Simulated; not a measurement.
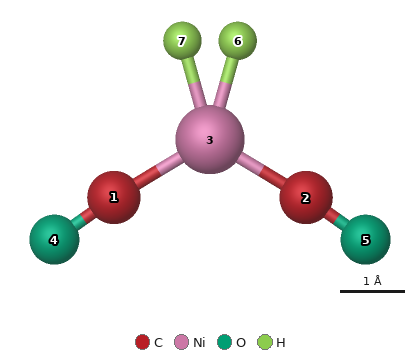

Fig. 1: The structure (ball-and-stick view, seen on its broad side; atoms are numbered from 1 in the order of the input). Sticks mark near contacts.

**Single-point calculation, with input and output: C2H2NiO2**

- system: C2H2NiO2
- method: RHF-MP2, frozen core/def2-TZVP

The geometry comes from this level: PBE0-D4/def2-SVP.

The input
```yaml
crystal:
  periodic: [false, false, false]
  atoms:
    - {symbol: C, position_ang: [-1.525205, 0.595689, -0.012420]}
    - {symbol: C, position_ang: [0.625443, -1.513092, 0.004105]}
    - {symbol: Ni, position_ang: [0.185626, 0.189463, 0.001706]}
    - {symbol: O, position_ang: [-2.652968, 0.776918, -0.021766]}
    - {symbol: O, position_ang: [0.829154, -2.637048, 0.004941]}
    - {symbol: H, position_ang: [1.578139, 0.990760, 0.014097]}
    - {symbol: H, position_ang: [0.959791, 1.597300, 0.009327]}
basis:
  gaussian: {orbitals: def2-TZVP, initial_orbitals: start.molden}
correlation: {method: mp2}
scf: {omitted_lower_state_checks: [starts]}
output: {orbitals: {seedname: orbitals}}
```

Command:
```bash
dft run in.yaml --threads 2 --pin off --events-out ev --progress --plain --max-ram 4352MiB
```

The program's output
```
Functional definition: HF
  name "HF"
  cite "Fock, Z. Phys. 61, 126 (1930) doi:10.1007/BF01340294"
  parent pbe
  exchange = exact_x
  correlation = 0
these checks for a lower state are left out or cut short: starts
1346 factors; integrals over basis functions are off by at most 1.2e-3 eV
mean field evaluation 1: about -47166.4332 eV, gradient 3.4e1 eV
mean field evaluation 2: about -47167.8798 eV, gradient 2.3e0 eV
mean field evaluation 4: about -47168.5464 eV, gradient 2.4e0 eV
mean field evaluation 8: about -47168.5586 eV, gradient 4.4e-4 eV
mean field -47168.55861799 eV, -1733.4125572136 hartree, gradient 6.5e-6 eV, S^2 0.000000; 0 other end points of the search recorded, 0 dependent functions left out; unrestricted orbitals would lower it
9 core orbitals not correlated: weight in the atoms' cores, before any rotation towards them, 1.000 or more for the frozen orbitals, at most 0.000 for the correlated occupied ones
reference -47168.55861799 eV, -1733.4125572136 hartree; 20, 20 occupied and 152, 152 virtual orbitals, 1346 factors
second order -46.99638394 eV of doubles, -0.00000000 eV of singles
Total energy: -47215.55500193 eV, -1735.1396424682 hartree
Checks for a lower state left out: starts
```

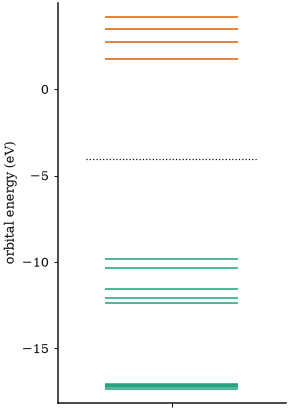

Fig. 2: Orbital energies near the frontier; the dotted line parts filled from empty levels, and levels within 0.02 eV of each other stand side by side. Highest filled −9.85 eV, lowest empty 1.73 eV, 11.58 eV apart.

Key numbers

| quantity | value |
| --- | --- |
| outcome | converged |
| total energy | −47215.5550 eV |
| mean-field energy | −47168.5586 eV |
| SCF solution under orbital rotations | stable within restricted orbitals |
| HOMO | −9.85 eV |
| LUMO | 1.73 eV |
| hardware | 2 threads of Arm Neoverse V1, 23 GiB of memory available, shared host |
| wall time | 4.6 s (CPU time 8.9 s) |
| peak memory | 0.41 GiB |
